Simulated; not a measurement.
Geometry relaxation of NaGa$_{4}$ (part 1 of 2)

The run: geometry relaxation of NaGa$_{4}$ (I4/mmm, 5 atoms in the cell). Method and program: DFT, r2SCAN, plane waves, PAW, no spin polarisation.

The structure derives from an entry of the Crystallography Open Database. Figures and captions count atoms from 1; the log counts them from 0 in places.

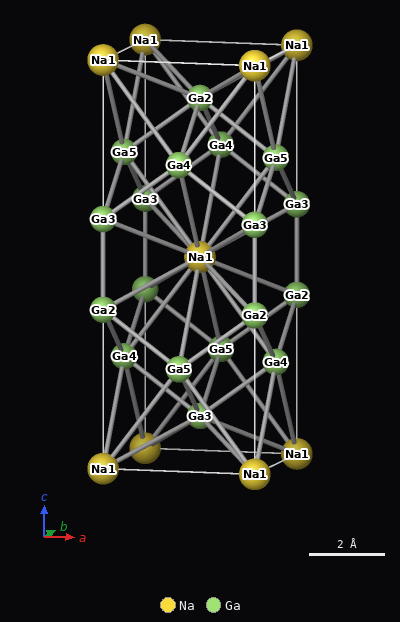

*The starting structure (ball-and-stick view of the cell 2 times as large as that of the calculation, set on its symmetry axes, seen slightly off an axis; atoms are numbered from 1 in the order of the input).*

## Summary

```tsv
quantity	value
outcome	converged
space group (tolerance 0.01 Å)	I4/mmm (139)
electrons treated	61
free energy	−16650.6058 eV
Fermi energy	8.192 eV
gap on the k-point mesh	none (metallic)
pressure	0.01 GPa
final volume	97.97 Å³
largest force (length of the vector) at the end	0.001 eV/Å
final cell	a = 6.304 Å, b = 6.304 Å, c = 6.304 Å, α = 141.12°, β = 141.12°, γ = 56.16°
hardware	2 threads of Arm Neoverse V2, 24 GiB of memory available, shared host
wall time	78 s (CPU time 2.6 min)
peak memory	0.79 GiB
```

Settings chosen away from the usual ones: scf.n_extra_bands set to 1.

## Input file
```yaml
crystal:
  lattice:
    - [-2.1097964971, 2.1097964971, 5.5282739129]
    - [2.1097964971, -2.1097964971, 5.5282739129]
    - [2.1097964971, 2.1097964971, -5.5282739129]
  atoms:
    - { symbol: Na, position: [0.0, 0.0, 0.0] }
    - { symbol: Ga, position: [0.3890689742, 0.3890689742, 0.0] }
    - { symbol: Ga, position: [0.6109310258, 0.6109310258, 0.0] }
    - { symbol: Ga, position: [0.75, 0.25, 0.5] }
    - { symbol: Ga, position: [0.25, 0.75, 0.5] }
basis:
  ecutwfc: 500
kpoints:
  mp_grid: { grid: [10, 10, 10] }
hamiltonian:
  xc: r2scan
scf:
  occupations: { method: gaussian, width: 0.1 }
  n_extra_bands: 1
output:
  forces: true
  eigenvalues: true
  stress: true
relax:
  adjacent_minimum: "off"
  f_tol: 0.02
  max_steps: 70
  cell: { stress_tol: 0.1 }
```

Run as:
```bash
dft run input.yaml --threads 2 --pin off --max-ram 5120MiB --backend cpu --events-out ev --progress --plain --runs-dir out
```

## What the program printed
```
basis.fft_grid_basis auto: the FFT boxes are laid along the combinations [[1, 0, 1], [0, 1, 1], [0, 0, 1]] of the cell's own vectors, 4.220, 4.220 and 6.282 Å long. The dense box has 32×32×48 points. Along the cell's own vectors, as sized, it would have 48×48×48, 2.25 times as many. Of the 16 symmetry operations that the crystal satisfies within crystal.symmetry.tolerance (time reversal apart; of a slab, those that keep its plane) the dense box along the cell's own vectors carries 16, and the one as laid loses 12 of those. basis.fft_grid_basis: typed keeps the cell's own vectors: state it where this run's energies or levels are differenced outside the engine with another run's, or held beside a run that keeps those vectors.
scf.n_extra_bands = 1 over 31 filled bands (N_el = 61.0): the run solves 32 bands
Engine: dft, aarch64-unknown-linux-gnu
Pseudopotentials: kind: paw
Pseudopotential: Na, paw, valence charge 9, recommended cutoff 500 eV (meta_gga), Na.paw
Pseudopotential: Ga, paw, valence charge 13, recommended cutoff 500 eV (meta_gga), Ga.paw
Functional definition: r2SCAN
  parameter k0 = 0.174
  parameter k1 = 0.065
  parameter a1 = 4.9479
  exchange = r2scan_x(k0 = k0, k1 = k1, a1 = a1)
  correlation = r2scan_c
Crystal: 5 atoms, lattice volume = 98.431 Å³
Basis set: ecut = 500 eV, 2509 PW (Γ), FFT grids on a1+a3, a2+a3, a3, exchange–correlation on 128×128×192 points (64 copies of the dense FFT grid, shifted against one another)
Bands: 32, of which v1, the nominal top of the filled ones, is band 31 counted from 1 (30 counted from 0)
Symmetry: 16 space group operations
Space group: I4/mmm (ITA 139), of the structure as read, at distance tolerance 4.6e-5 Å
k-points: 102 of 1000
Non-local potential: Na, projectors of the file, l = 0: 3, l = 1: 2, l = 2: 1
Non-local potential: Ga, projectors of the file, l = 0: 2, l = 1: 2, l = 2: 3, l = 3: 1
PAW form: soft (Blöchl's): semilocal exchange-correlation on the pseudo side does not see the compensation charge
PAW frozen core: Na, regenerated for the run's functional (the file was generated under x = pbe(κ = 0.804, μ = 0.2195149727645171), c = pbe(β = 0.06672455060314922))
PAW frozen core: Ga, regenerated for the run's functional (the file was generated under x = pbe(κ = 0.804, μ = 0.2195149727645171), c = pbe(β = 0.06672455060314922))
PAW one-centre angular grid: Na, 302 points (default); XC on 339 of its mesh's 2595 points in the sphere
PAW one-centre angular grid: Ga, 590 points (default); XC on 160 Gauss nodes
Initial density: superposition of atomic densities (neutral atoms: chi_scale 0, normalization atom), corrected by the library's trained network
Initial wavefunctions: pseudopotential atomic-orbital guess
Functional: x = r2scan, c = r2scan; τ floored in thin density (d = 2e-4 eV/Å³)
SCF iter   1: F=—  HF=-16650.587681 eV  |F-HF|=—  |Δ(HF+E_count)|=         —  Δρ=1.02e-2  dr2=6.29e-2  dr2_τ=5.68e-3  ethr=1.77e-3  ⟨swp⟩=4.7  Hψ=11395  notcnv=0
preconditioner: auto → Kerker (q_TF=auto, 2.519 Å⁻¹)  [metal: Δε(μ)=0.017 eV  Ē_g=15.420 eV  σ=0.100 eV  W_gap=0.10  n_scr=32 (ndim 8)  ℏωp=28.7 eV  f_vac=0.001  D(μ)=0.91/eV (n_scr^D=2)]
SCF iter   2: F=—  HF=-16650.605856 eV  |F-HF|=—  |Δ(HF+E_count)|=   1.82e-2  Δρ=3.43e-3  dr2=1.66e-2  dr2_τ=3.62e-4  ethr=1.03e-4  ⟨swp⟩=2.0  Hψ=7446  notcnv=0
SCF iter   3: F=—  HF=-16650.604366 eV  |F-HF|=—  |Δ(HF+E_count)|=   1.49e-3  Δρ=2.43e-3  dr2=8.46e-3  dr2_τ=7.78e-5  ethr=2.72e-5  ⟨swp⟩=2.3  Hψ=6290  notcnv=0
SCF iter   4: F=—  HF=-16650.602997 eV  |F-HF|=—  |Δ(HF+E_count)|=   1.37e-3  Δρ=5.34e-4  dr2=6.86e-4  dr2_τ=4.58e-6  ethr=1.39e-5  ⟨swp⟩=2.0  Hψ=3852  notcnv=0
SCF iter   5: F=—  HF=-16650.602995 eV  |F-HF|=—  |Δ(HF+E_count)|=   2.31e-6  Δρ=2.71e-4  dr2=1.36e-4  dr2_τ=7.21e-7  ethr=1.13e-6  ⟨swp⟩=3.0  Hψ=6367  notcnv=0
SCF iter   6: F=—  HF=-16650.602996 eV  |F-HF|=—  |Δ(HF+E_count)|=   1.38e-6  Δρ=1.05e-4  dr2=1.29e-5  dr2_τ=1.09e-7  ethr=2.22e-7  ⟨swp⟩=2.2  Hψ=6181  notcnv=0
SCF iter   7: F=—  HF=-16650.602994 eV  |F-HF|=—  |Δ(HF+E_count)|=   1.46e-6  Δρ=6.94e-5  dr2=4.83e-6  dr2_τ=4.74e-8  ethr=2.11e-8  ⟨swp⟩=2.0  Hψ=5966  notcnv=0
SCF iter   8: F=—  HF=-16650.602993 eV  |F-HF|=—  |Δ(HF+E_count)|=   9.91e-7  Δρ=2.42e-5  dr2=7.95e-7  dr2_τ=6.47e-9  ethr=7.92e-9  ⟨swp⟩=2.0  Hψ=5961  notcnv=0
SCF iter   9: F=-16650.602994 eV  HF=-16650.602994 eV  |F-HF|=2.59e-8  |Δ(HF+E_count)|=   3.85e-7  Δρ=6.54e-6  dr2=6.23e-8  dr2_τ=5.53e-10  ethr=1.64e-10  ⟨swp⟩=3.0  Hψ=13850  notcnv=0
SCF 1 converged in 9 iterations: F = -16650.602994 eV  dr2 = 6.23e-8
  greatest PAW one-centre occupation: 1.000 electrons in one spin orbital (limit 2), on the Na atom at site 0 (counted from 0), in its partial waves of l = 0
relax step   1: F+E_penalty+E_count = -16650.60299385 eV  Δ(F+E_penalty+E_count) = +0.000e0 eV  max|allowed force component| = 3.249e-2 eV/Å  Δτ_max = 0.0000 Å  P = -0.104 GPa  Ω = 98.431 Å³  (9 SCF iters, dr2 threshold 1.00e-7 eV, accepted)
Crystal: 5 atoms, lattice volume = 98.000 Å³
Basis set: ecut = 500 eV, 2493 PW (Γ), FFT grids on a1+a3, a2+a3, a3, exchange–correlation on 128×128×192 points (64 copies of the dense FFT grid, shifted against one another)
Initial density: handed on by an earlier stage of this run
Initial wavefunctions: those handed on with the density
iter 1 solved again at ethr=3.39e-7 eV; its pass at ethr=3.10e-3 eV (dr2=2.07e-4 eV) is discarded
SCF iter   1: F=—  HF=-16650.602150 eV  |F-HF|=—  |Δ(HF+E_count)|=         —  Δρ=5.39e-4  dr2=1.89e-4  dr2_τ=9.36e-4  ethr=3.39e-7  ⟨swp⟩=2.1  Hψ=17900  notcnv=0
preconditioner: auto → Kerker (q_TF=auto, 2.521 Å⁻¹)  [metal: Δε(μ)=0.025 eV  Ē_g=15.278 eV  σ=0.100 eV  W_gap=0.14  n_scr=32 (ndim 8)  ℏωp=28.8 eV  f_vac=0.003  D(μ)=0.93/eV (n_scr^D=2)]
SCF iter   2: F=—  HF=-16650.605650 eV  |F-HF|=—  |Δ(HF+E_count)|=   3.50e-3  Δρ=4.15e-4  dr2=1.27e-4  dr2_τ=1.34e-6  ethr=3.10e-7  ⟨swp⟩=2.2  Hψ=6407  notcnv=0
SCF iter   3: F=—  HF=-16650.605669 eV  |F-HF|=—  |Δ(HF+E_count)|=   1.87e-5  Δρ=1.35e-4  dr2=2.36e-5  dr2_τ=1.25e-7  ethr=2.08e-7  ⟨swp⟩=2.0  Hψ=3805  notcnv=0
SCF iter   4: F=—  HF=-16650.605670 eV  |F-HF|=—  |Δ(HF+E_count)|=   7.17e-7  Δρ=3.60e-5  dr2=2.16e-6  dr2_τ=4.73e-8  ethr=3.87e-8  ⟨swp⟩=2.7  Hψ=5707  notcnv=0
SCF iter   5: F=—  HF=-16650.605670 eV  |F-HF|=—  |Δ(HF+E_count)|=   7.74e-8  Δρ=2.24e-5  dr2=6.54e-7  dr2_τ=4.75e-9  ethr=8.20e-10  ⟨swp⟩=5.1  Hψ=14857  notcnv=0
SCF iter   6: F=-16650.605669 eV  HF=-16650.605670 eV  |F-HF|=2.13e-7  |Δ(HF+E_count)|=   5.22e-8  Δρ=1.32e-5  dr2=2.16e-7  dr2_τ=2.64e-9  ethr=8.20e-10  ⟨swp⟩=4.7  Hψ=13627  notcnv=0
SCF 2 converged in 6 iterations: F = -16650.605669 eV  dr2 = 2.16e-7
relax step   2: F+E_penalty+E_count = -16650.60566938 eV  Δ(F+E_penalty+E_count) = -2.676e-3 eV  max|allowed force component| = 6.378e-2 eV/Å  Δτ_max = 0.0047 Å  P = -0.046 GPa  Ω = 98.000 Å³  energy of the carried Pulay correction = +1.506e-4 eV  (6 SCF iters, dr2 threshold 5.00e-7 eV, accepted)
Crystal: 5 atoms, lattice volume = 97.969 Å³
iter 1 solved again at ethr=3.18e-8 eV; its pass at ethr=3.10e-3 eV (dr2=1.94e-5 eV) is discarded
SCF iter   1: F=—  HF=-16650.605636 eV  |F-HF|=—  |Δ(HF+E_count)|=         —  Δρ=2.86e-4  dr2=1.91e-5  dr2_τ=1.76e-4  ethr=3.18e-8  ⟨swp⟩=2.6  Hψ=15815  notcnv=0
preconditioner: auto → Kerker (q_TF=auto, 2.521 Å⁻¹)  [metal: Δε(μ)=0.015 eV  Ē_g=15.283 eV  σ=0.100 eV  W_gap=0.08  n_scr=32 (ndim 8)  ℏωp=28.8 eV  f_vac=0.003  D(μ)=0.92/eV (n_scr^D=2)]
SCF iter   2: F=—  HF=-16650.605964 eV  |F-HF|=—  |Δ(HF+E_count)|=   3.28e-4  Δρ=1.85e-4  dr2=8.83e-6  dr2_τ=7.35e-8  ethr=3.12e-8  ⟨swp⟩=3.0  Hψ=6650  notcnv=0
SCF iter   3: F=—  HF=-16650.605967 eV  |F-HF|=—  |Δ(HF+E_count)|=   3.49e-6  Δρ=6.13e-5  dr2=1.93e-6  dr2_τ=1.22e-8  ethr=1.45e-8  ⟨swp⟩=2.0  Hψ=3412  notcnv=0
SCF iter   4: F=—  HF=-16650.605968 eV  |F-HF|=—  |Δ(HF+E_count)|=   6.04e-7  Δρ=2.55e-5  dr2=4.38e-7  dr2_τ=2.24e-9  ethr=3.16e-9  ⟨swp⟩=2.0  Hψ=3616  notcnv=0
SCF iter   5: F=-16650.605968 eV  HF=-16650.605968 eV  |F-HF|=8.81e-8  |Δ(HF+E_count)|=   1.19e-7  Δρ=8.66e-6  dr2=6.15e-8  dr2_τ=6.94e-10  ethr=4.17e-10  ⟨swp⟩=4.0  Hψ=12664  notcnv=0
SCF 3 converged in 5 iterations: F = -16650.605968 eV  dr2 = 6.15e-8
relax step   3: F+E_penalty+E_count = -16650.60596799 eV  Δ(F+E_penalty+E_count) = -2.986e-4 eV  max|allowed force component| = 5.064e-4 eV/Å  Δτ_max = 0.0040 Å  P = +0.014 GPa  Ω = 97.969 Å³  energy of the carried Pulay correction = +1.615e-4 eV  (5 SCF iters, dr2 threshold 2.54e-7 eV, accepted)
Initial wavefunctions: pseudopotential atomic-orbital guess (no wavefunctions were taken with the density)
iter 1 solved again at ethr=7.42e-9 eV; its pass at ethr=3.10e-3 eV (dr2=4.52e-6 eV) is discarded
SCF iter   1: F=—  HF=-16650.605834 eV  |F-HF|=—  |Δ(HF+E_count)|=         —  Δρ=2.23e-5  dr2=1.21e-7  dr2_τ=8.64e-8  ethr=7.42e-9  ⟨swp⟩=4.0  Hψ=22496  notcnv=0
preconditioner: auto → Kerker (q_TF=auto, 2.521 Å⁻¹)  [metal: Δε(μ)=0.015 eV  Ē_g=15.283 eV  σ=0.100 eV  W_gap=0.09  n_scr=32 (ndim 8)  ℏωp=28.8 eV  f_vac=0.003  D(μ)=0.92/eV (n_scr^D=2)]
SCF iter   2: F=—  HF=-16650.605836 eV  |F-HF|=—  |Δ(HF+E_count)|=   1.99e-6  Δρ=1.11e-5  dr2=4.11e-8  dr2_τ=1.37e-8  ethr=1.98e-10  ⟨swp⟩=2.0  Hψ=5950  notcnv=0
SCF iter   3: F=—  HF=-16650.605836 eV  |F-HF|=—  |Δ(HF+E_count)|=   6.26e-7  Δρ=4.27e-6  dr2=1.64e-8  dr2_τ=5.84e-10  ethr=6.74e-11  ⟨swp⟩=2.0  Hψ=5483  notcnv=0
SCF iter   4: F=—  HF=-16650.605836 eV  |F-HF|=—  |Δ(HF+E_count)|=   1.14e-8  Δρ=1.53e-6  dr2=5.01e-9  dr2_τ=1.87e-10  ethr=2.70e-11  ⟨swp⟩=2.0  Hψ=5925  notcnv=0
SCF iter   5: F=—  HF=-16650.605836 eV  |F-HF|=—  |Δ(HF+E_count)|=   5.91e-9  Δρ=6.83e-7  dr2=3.54e-10  dr2_τ=1.16e-11  ethr=8.22e-12  ⟨swp⟩=2.0  Hψ=6274  notcnv=0
SCF iter   6: F=-16650.605836 eV  HF=-16650.605836 eV  |F-HF|=3.64e-11  |Δ(HF+E_count)|=  2.98e-10  Δρ=2.56e-7  dr2=5.62e-11  dr2_τ=1.80e-12  ethr=1.00e-12  ⟨swp⟩=4.0  Hψ=12936  notcnv=0
SCF 4 converged in 6 iterations: F = -16650.605836 eV  dr2 = 5.62e-11
relax step   4: F+E_penalty+E_count = -16650.60583626 eV  Δ(F+E_penalty+E_count) = +1.317e-4 eV  max|allowed force component| = 5.177e-4 eV/Å  Δτ_max = 0.0000 Å  P = +0.013 GPa  Ω = 97.969 Å³  stress off target by 2.68e-2 GPa  SCF on the basis re-selected at this cell (its energy is not comparable with the rows above)  (6 SCF iters)
```
